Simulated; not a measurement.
# Atoms in In₂Se₃

In₂Se₃, hexagonal, space group P6₁ (No. 169), with a = 7.151 Å and c = 19.401 Å. Cell and atoms were relaxed with PBEsol.

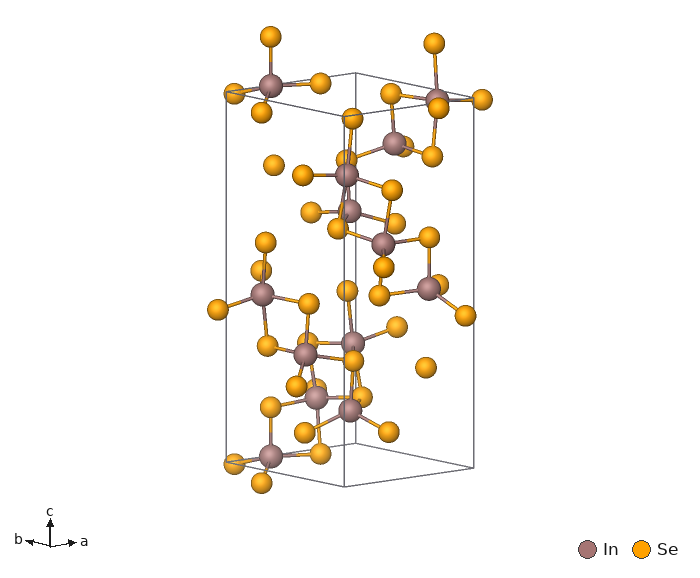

Thin lines mark the conventional cell. Atoms beyond the cell are drawn where they complete the neighbours of those inside.

Of the 12 In atoms in the cell, 6 have four Se neighbours, 2.57–2.64 Å away. The other 6 have five Se neighbours, three at 2.61–2.66 Å and two at 2.85–2.89 Å, at the corners of a distorted trigonal bipyramid. Each Se is bound to three In. Taken together, the bonds run through the whole crystal in three dimensions.

The conventional cell holds 6 formula units in 859.2 Å³, which makes a density of 5.41 g/cm³. Whether In₂Se₃ takes this structure at room conditions isn't tested here.

Measured cost: 8 min on 4 threads of Arm Neoverse V1, shared host (cell relaxation, PBEsol, In2Se3, 30 atoms, k-mesh 4×4×2, cutoff 420 eV).
